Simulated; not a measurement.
**BaEuS2 (P4/mmm): how the settings move a calculation**

Aim: see which settings change the result for BaEuS2 (P4/mmm), by how much, and at what cost.

Program: an electronic-structure code. Level of theory: reference: DFT PBE+U, scalar-relativistic, plane waves, PAW. These are calculated values, not measurements.

2 further runs of the same task are left out: 2 set aside as unsound or not needed.

## Step 1: Starting point

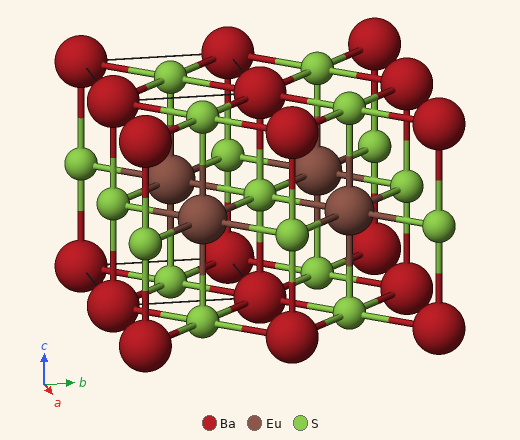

Start, viewed slightly off an axis; barium red, europium brown, sulfur green. 2×2×1 cells are drawn. Atoms on the faces are drawn again on the opposite ones.

Coordinates:

```cif
data_structure
_symmetry_space_group_name_H-M 'P 1'
_symmetry_Int_Tables_number 1
_cell_length_a 4.4220
_cell_length_b 4.4220
_cell_length_c 6.2552
_cell_angle_alpha 90.000
_cell_angle_beta 90.000
_cell_angle_gamma 90.000
_cell_volume 122.31
loop_
_atom_site_label
_atom_site_type_symbol
_atom_site_fract_x
_atom_site_fract_y
_atom_site_fract_z
_atom_site_occupancy
Ba1 Ba 0.00000 0.00000 0.00000 1
Eu1 Eu 0.50000 0.50000 0.50000 1
S1 S 0.00000 0.00000 0.50000 1
S2 S 0.50000 0.50000 0.00000 1
```

## Step 2: The reference run

File input.yaml:

```yaml
crystal:
  lattice:
    - [4.4219981068, 0.0, 0.0]
    - [0.0, 4.4219981068, 0.0]
    - [0.0, 0.0, 6.2552101511]
  atoms:
    - { symbol: Ba, position: [0.0, 0.0, 0.0] }
    - { symbol: Eu, position: [0.5, 0.5, 0.5], spin: 7.59 }
    - { symbol: S, position: [0.0, 0.0, 0.5] }
    - { symbol: S, position: [0.5, 0.5, 0.0] }
basis:
  ecutwfc: 420
  ecutrho_ratio: 4
kpoints:
  mp_grid: { grid: [6, 6, 4] }
hamiltonian:
  xc: pbe
  hubbard: { sites: [{ species: Eu, l: f, u_eff: 6.0 }] }
scf:
  occupations: { method: gaussian, width: 0.05 }
  lower_state_search: "off"
output:
  forces: true
  stress: true
  eigenvalues: true
  populations: true
magnetization:
  spin_polarized: true
relax:
  f_tol: 0.015
  max_steps: 40
  cell: { stress_tol: 0.15, fix: [volume] }
checkpoint:
  read: start.run
  write: ck
  compress: false
  write_wavefunctions: false
  write_every: 100000
```

The run is started by

```
$ dft run input.yaml --threads 4 --pin off --max-ram 6144MiB --backend cpu --events-out ev --progress --plain --runs-dir out
```

The main lines of its log:

```text
[...]
Basis set: ecut = 420 eV, 2429 PW (Γ), exchange–correlation on 60×60×90 points (8 copies of the dense FFT grid, shifted against one another)
[...]
Magnetic group: BNS 123.339 (UNI 999), of the structure as read, at distance tolerance 5.0e-5 Å
k-points: 30 of 144
[...]
SCF iter   1: F=—  HF=-16528.303014 eV  |F-HF|=—  |Δ(HF+E_count)|=         —  Δρ=1.79e-6 (↑1.79e-6 ↓1.53e-6)  dr2=1.48e-8  dr2_m=3.44e-10  M=7.000 μB ∫|m|=7.141 μB  β_m=0.30  ethr=2.39e-7  ⟨swp⟩=4.4  Hψ=16411  notcnv=0
[...]
preconditioner: auto → Resta (q_TF=auto, 2.255 Å⁻¹)  ε∞=3.7  [insulator: Δε(μ)=1.649 eV  Ē_g=12.131 eV  σ=0.050 eV  W_gap=1.00  n_scr=28 (ndim 8)  ℏωp=19.9 eV  f_vac=0.000  D(μ)=0.00/eV (n_scr^D=0)  ε∞_Penn≈3.7]
[...]
SCF iter   2: F=-16528.303015 eV  HF=-16528.303015 eV  |F-HF|=1.25e-8  |Δ(HF+E_count)|=   2.41e-7  Δρ=1.27e-6 (↑1.27e-6 ↓1.20e-6)  dr2=9.15e-9  dr2_m=8.27e-11  M=7.000 μB ∫|m|=7.141 μB  ethr=3.81e-11  ⟨swp⟩=9.3  Hψ=8533  notcnv=0
[...]
relax step   1: F+E_penalty+E_count = -16528.30301464 eV  Δ(F+E_penalty+E_count) = +0.000e0 eV  max|allowed force component| = 3.703e-29 eV/Å  Δτ_max = 0.0000 Å  P = -0.468 GPa  Ω = 122.315 Å³  fix = [volume]  reactions: volume -0.468 GPa  (2 SCF iters, dr2 th
[...]
SCF iter   3: F=—  HF=-16528.303015 eV  |F-HF|=—  |Δ(HF+E_count)|=   9.78e-9  Δρ=4.19e-7 (↑4.19e-7 ↓4.11e-7)  dr2=7.24e-10  dr2_m=6.28e-11  M=7.000 μB ∫|m|=7.141 μB  β_m=0.58  ethr=1.54e-11  ⟨swp⟩=2.0  Hψ=2680  notcnv=0
SCF iter   4: F=-16528.303015 eV  HF=-16528.303015 eV  |F-HF|=1.09e-11  |Δ(HF+E_count)|=  3.75e-10  Δρ=2.57e-7 (↑2.07e-7 ↓2.57e-7)  dr2=1.57e-10  dr2_m=1.56e-11  M=7.000 μB ∫|m|=7.141 μB  ethr=1.00e-12  ⟨swp⟩=7.6  Hψ=7438  notcnv=0
[...]
relax step   2: F+E_penalty+E_count = -16528.30301464 eV  Δ(F+E_penalty+E_count) = -2.710e-9 eV  max|allowed force component| = 3.377e-29 eV/Å  Δτ_max = 0.0000 Å  P = -0.468 GPa  Ω = 122.315 Å³  fix = [volume]  reactions: volume -0.468 GPa  stress off target b
[...]
SCF converged after 4 iterations
Magnetization: 7.0000 μB (23.0000 up, 16.0000 down)
[...]
Free energy (F): -16528.303015 eV
[...]
E sigma→0 (E₀):  -16528.303015 eV
Fermi energy:    7.605067 eV
[...]
  P = ⅓ Tr σ = -0.4682 GPa (-4.682 kbar)
[...]
--- Relaxed structure (1 steps of the walk, 1 accepted, 1 SCFs on fresh bases) ---
[...]
```

Run time: 9 s. Hardware: 4 threads of Arm Neoverse V1, shared host; peak memory 0.63 GiB.

## Step 3: Changed: xc_grid 3, lower_state_search left out

File input.yaml:

```yaml
crystal:
  lattice:
    - [4.4219981068, 0.0, 0.0]
    - [0.0, 4.4219981068, 0.0]
    - [0.0, 0.0, 6.2552101511]
  atoms:
    - { symbol: Ba, position: [0.0, 0.0, 0.0] }
    - { symbol: Eu, position: [0.5, 0.5, 0.5], spin: 7.0 }
    - { symbol: S, position: [0.0, 0.0, 0.5] }
    - { symbol: S, position: [0.5, 0.5, 0.0] }
basis:
  ecutwfc: 420
  ecutrho_ratio: 4
  xc_grid: 3
kpoints:
  mp_grid: { grid: [6, 6, 4] }
hamiltonian:
  xc: pbe
  hubbard: { sites: [{ species: Eu, l: f, u_eff: 6.0 }] }
scf:
  occupations: { method: gaussian, width: 0.05 }
output:
  forces: true
  stress: true
magnetization:
  spin_polarized: true
```

The run is started by

```
$ dft run input.yaml --threads 4 --pin off --max-ram 6144MiB --backend cpu --events-out ev --progress --plain --runs-dir out
```

The log of the run (excerpt; [...] marks lines left out):

```text
Warning: RAYON_NUM_THREADS=4 ignored (pool sized by the plan → 4); use --threads N
Ba: projections on atomic orbitals take those of the free atom [Kr 4d10] 5s2 5p6 6s2, of charge +0.00 (hamiltonian.pseudopotentials.projection_atoms); the dataset's partial waves leave at most 9.7e-6 of an orbital's norm unspanned inside its sphere
Eu: projections on atomic orbitals take those of the free atom [Kr 4d10] 4f7 5s2 5p6 5d0 6s2, of charge +0.00 (hamiltonian.pseudopotentials.projection_atoms); the dataset's partial waves leave at most 1.0e-3 of an orbital's norm unspanned inside its sphere
S: projections on atomic orbitals take those of the free atom [Ne] 3s2 3p4, of charge +0.00 (hamiltonian.pseudopotentials.projection_atoms); the dataset's partial waves leave at most 1.6e-7 of an orbital's norm unspanned inside its sphere
[...]
Pseudopotentials: kind: paw
Pseudopotential: Ba, paw, valence charge 10, recommended cutoff 420 eV (normal), Ba.paw
Pseudopotential: Eu, paw, valence charge 17, recommended cutoff 420 eV (normal), Eu.paw
Pseudopotential: S, paw, valence charge 6, recommended cutoff 420 eV (normal), S.paw
Functional definition: PBE
[...]
Crystal: 4 atoms, lattice volume = 122.315 Å³
Basis set: ecut = 420 eV, 2429 PW (Γ), exchange–correlation on 90×90×135 points (27 copies of the dense FFT grid, shifted against one another)
Bands: 32, of which v1, the nominal top of the filled ones, is band 20 counted from 1 (19 counted from 0)
[...]
spin=Collinear: Resta preconditioning applied to the charge; magnetization (m = ρ↑ − ρ↓) channel mixes plain (no charge-response kernel on spin).
[...]
SCF iter   6: F=-16528.303021 eV  HF=-16528.303021 eV  |F-HF|=8.44e-10  |Δ(HF+E_count)|=   1.28e-7  Δρ=1.19e-6 (↑1.17e-6 ↓1.19e-6)  dr2=9.83e-9  dr2_m=6.41e-11  M=7.000 μB ∫|m|=7.141 μB  ethr=2.56e-10  ⟨swp⟩=9.7  Hψ=9656  notcnv=0
[...]
SCF converged after 14 iterations (8 of them in the search for the orbital order of the open f shells)
Magnetization: 7.0000 μB (23.0000 up, 16.0000 down)
Absolute magnetization: 7.1413 μB (∫|ρ↑−ρ↓|, with the PAW one-centre terms)
Spin contamination: 0.0083 ħ² per cell (⟨S²⟩ above its minimum at these occupations)
Per-site moments (μB) at R_I (Å): [(0.0029473719193712274, 1.2898152496813464), (6.903596437315363, 1.2898152496813464), (-0.04429540884841581, 1.2898152496813464), (-0.022341827904987954, 1.2898152496813464)]
Free energy (F): -16528.303021 eV
[...]
E sigma→0 (E₀):  -16528.303021 eV
Fermi energy:    7.605045 eV
[...]
--- Forces (eV/Å), atoms counted from 1 ---
  atom   1  Ba    -0.00000000     0.00000000     0.00000000
  atom   2  Eu     0.00000000     0.00000000     0.00000000
  atom   3  S     -0.00000000     0.00000000     0.00000000
  atom   4  S      0.00000000     0.00000000     0.00000000
[...]
--- Stress (GPa, compression-positive) ---
       -0.444120       0.000000       0.000000
        0.000000      -0.444120       0.000000
        0.000000       0.000000      -0.516373
  P = ⅓ Tr σ = -0.4682 GPa (-4.682 kbar)
--- Band table (eV; the first three rows and the last of 60) ---
[...]
Occupation matrices written to <dir>
```

It took 13 s on 4 threads of Arm Neoverse V1, shared host; peak memory 0.57 GiB.

Changing the numerical grids and search for lower states leaves the energy as it was (0.0 meV/atom).

## Step 4: Variant: occupations.method tetrahedron_uncorrected, width left out, lower_state_search left out

File input.yaml:

```yaml
crystal:
  lattice:
    - [4.4219981068, 0.0, 0.0]
    - [0.0, 4.4219981068, 0.0]
    - [0.0, 0.0, 6.2552101511]
  atoms:
    - { symbol: Ba, position: [0.0, 0.0, 0.0] }
    - { symbol: Eu, position: [0.5, 0.5, 0.5], spin: 7.0 }
    - { symbol: S, position: [0.0, 0.0, 0.5] }
    - { symbol: S, position: [0.5, 0.5, 0.0] }
basis:
  ecutwfc: 420
  ecutrho_ratio: 4
kpoints:
  mp_grid: { grid: [6, 6, 4] }
hamiltonian:
  xc: pbe
  hubbard: { sites: [{ species: Eu, l: f, u_eff: 6.0 }] }
scf:
  occupations: { method: tetrahedron_uncorrected }
output:
  forces: true
  stress: true
magnetization:
  spin_polarized: true
```

The run is started by

```
$ dft run input.yaml --threads 4 --pin off --max-ram 6144MiB --backend cpu --events-out ev --progress --plain --runs-dir out
```

The log of the run (excerpt; [...] marks lines left out):

```text
Warning: RAYON_NUM_THREADS=4 ignored (pool sized by the plan → 4); use --threads N
Ba: projections on atomic orbitals take those of the free atom [Kr 4d10] 5s2 5p6 6s2, of charge +0.00 (hamiltonian.pseudopotentials.projection_atoms); the dataset's partial waves leave at most 9.7e-6 of an orbital's norm unspanned inside its sphere
Eu: projections on atomic orbitals take those of the free atom [Kr 4d10] 4f7 5s2 5p6 5d0 6s2, of charge +0.00 (hamiltonian.pseudopotentials.projection_atoms); the dataset's partial waves leave at most 1.0e-3 of an orbital's norm unspanned inside its sphere
S: projections on atomic orbitals take those of the free atom [Ne] 3s2 3p4, of charge +0.00 (hamiltonian.pseudopotentials.projection_atoms); the dataset's partial waves leave at most 1.6e-7 of an orbital's norm unspanned inside its sphere
band count auto-derived: 29 (N_el = 39.0; filled up to band 20; 28 by the electrons, moments and atoms)
[...]
Absolute magnetization: 7.1413 μB (∫|ρ↑−ρ↓|, with the PAW one-centre terms)
Spin contamination: 0.0083 ħ² per cell (⟨S²⟩ above its minimum at these occupations)
Per-site moments (μB) at R_I (Å): [(0.0029473914918357372, 1.2898152496813464), (6.903595263049306, 1.2898152496813464), (-0.04429509410064138, 1.2898152496813464), (-0.022341337394069044, 1.2898152496813464)]
Free energy (F): -16528.303015 eV
[...]
E sigma→0 (E₀):  -16528.303015 eV
Fermi energy:    6.780480 eV
[...]
--- Forces (eV/Å), atoms counted from 1 ---
  atom   1  Ba    -0.00000000    -0.00000000     0.00000000
  atom   2  Eu     0.00000000     0.00000000     0.00000000
  atom   3  S     -0.00000000    -0.00000000     0.00000000
  atom   4  S      0.00000000     0.00000000     0.00000000
[...]
--- Stress (GPa, compression-positive) ---
       -0.444154       0.000000       0.000000
        0.000000      -0.444154       0.000000
        0.000000       0.000000      -0.516399
  P = ⅓ Tr σ = -0.4682 GPa (-4.682 kbar)
--- Band table (eV; the first three rows and the last of 60) ---
[...]
Occupation matrices written to <dir>
```

Wall time 10 s (4 threads of Arm Neoverse V1, shared host); peak memory 0.62 GiB.

The changed input (smearing and search for lower states) leaves the energy the same to the digits printed.

## Step 5: Variant: ecutwfc 600 eV, lower_state_search left out

File input.yaml:

```yaml
crystal:
  lattice:
    - [4.4219981068, 0.0, 0.0]
    - [0.0, 4.4219981068, 0.0]
    - [0.0, 0.0, 6.2552101511]
  atoms:
    - { symbol: Ba, position: [0.0, 0.0, 0.0] }
    - { symbol: Eu, position: [0.5, 0.5, 0.5], spin: 7.0 }
    - { symbol: S, position: [0.0, 0.0, 0.5] }
    - { symbol: S, position: [0.5, 0.5, 0.0] }
basis:
  ecutwfc: "600 eV"
  ecutrho_ratio: 4
kpoints:
  mp_grid: { grid: [6, 6, 4] }
hamiltonian:
  xc: pbe
  hubbard: { sites: [{ species: Eu, l: f, u_eff: 6.0 }] }
scf:
  occupations: { method: gaussian, width: 0.05 }
output:
  forces: true
  stress: true
magnetization:
  spin_polarized: true
```

The run is started by

```
$ dft run input.yaml --threads 4 --pin off --max-ram 6144MiB --backend cpu --events-out ev --progress --plain --runs-dir out
```

The log of the run (excerpt; [...] marks lines left out):

```text
Warning: RAYON_NUM_THREADS=4 ignored (pool sized by the plan → 4); use --threads N
Ba: projections on atomic orbitals take those of the free atom [Kr 4d10] 5s2 5p6 6s2, of charge +0.00 (hamiltonian.pseudopotentials.projection_atoms); the dataset's partial waves leave at most 9.7e-6 of an orbital's norm unspanned inside its sphere
Eu: projections on atomic orbitals take those of the free atom [Kr 4d10] 4f7 5s2 5p6 5d0 6s2, of charge +0.00 (hamiltonian.pseudopotentials.projection_atoms); the dataset's partial waves leave at most 1.0e-3 of an orbital's norm unspanned inside its sphere
S: projections on atomic orbitals take those of the free atom [Ne] 3s2 3p4, of charge +0.00 (hamiltonian.pseudopotentials.projection_atoms); the dataset's partial waves leave at most 1.6e-7 of an orbital's norm unspanned inside its sphere
[...]
[... 1 set-up line as earlier in the session ...]
[...]
Absolute magnetization: 7.1411 μB (∫|ρ↑−ρ↓|, with the PAW one-centre terms)
Spin contamination: 0.0083 ħ² per cell (⟨S²⟩ above its minimum at these occupations)
Per-site moments (μB) at R_I (Å): [(0.0029436878271941287, 1.2898152496813464), (6.903708613548824, 1.2898152496813464), (-0.04423366641841676, 1.2898152496813464), (-0.02231118361253382, 1.2898152496813464)]
Free energy (F): -16528.309044 eV
[...]
E sigma→0 (E₀):  -16528.309044 eV
Fermi energy:    7.604150 eV
[...]
--- Forces (eV/Å), atoms counted from 1 ---
  atom   1  Ba     0.00000000     0.00000000     0.00000000
  atom   2  Eu     0.00000000     0.00000000     0.00000000
  atom   3  S     -0.00000000    -0.00000000     0.00000000
  atom   4  S      0.00000000     0.00000000     0.00000000
[...]
--- Stress (GPa, compression-positive) ---
       -0.441724       0.000000       0.000000
        0.000000      -0.441724       0.000000
        0.000000       0.000000      -0.513858
  P = ⅓ Tr σ = -0.4658 GPa (-4.658 kbar)
--- Band table (eV; the first three rows and the last of 60) ---
[...]
Occupation matrices written to <dir>
```

It took 21 s on 4 threads of Arm Neoverse V1, shared host; peak memory 0.75 GiB.

Changing the cutoff and search for lower states moves the energy by -1.5 meV/atom.

## Step 6: All runs together

```
                                                                                       run     ending       energy change  pressure (GPa)  gap (eV)  abs. moment (μB)  force (eV/Å)  cycles  time
                                                                                 reference  converged                   0            -0.5      1.65              7.14          0.00       -   9 s
                                                 1: xc_grid 3, lower_state_search left out  converged        0.0 meV/atom            -0.5      1.65              7.14          0.00      14  13 s
2: occupations.method tetrahedron_uncorrected, width left out, lower_state_search left out  converged  0.0 meV/atom (σ→0)            -0.5      1.65              7.14          0.00      16  10 s
                                            3: ecutwfc 600 eV, lower_state_search left out  converged       -1.5 meV/atom            -0.5      1.65              7.14          0.00      14  21 s
```

Times don't compare one to one where runs were asked for different outputs or read a saved state (see the inputs); cycles may leave out searches for a lower state.

The gap of the reference lacks spin-orbit coupling, though the cell holds Ba and Eu.
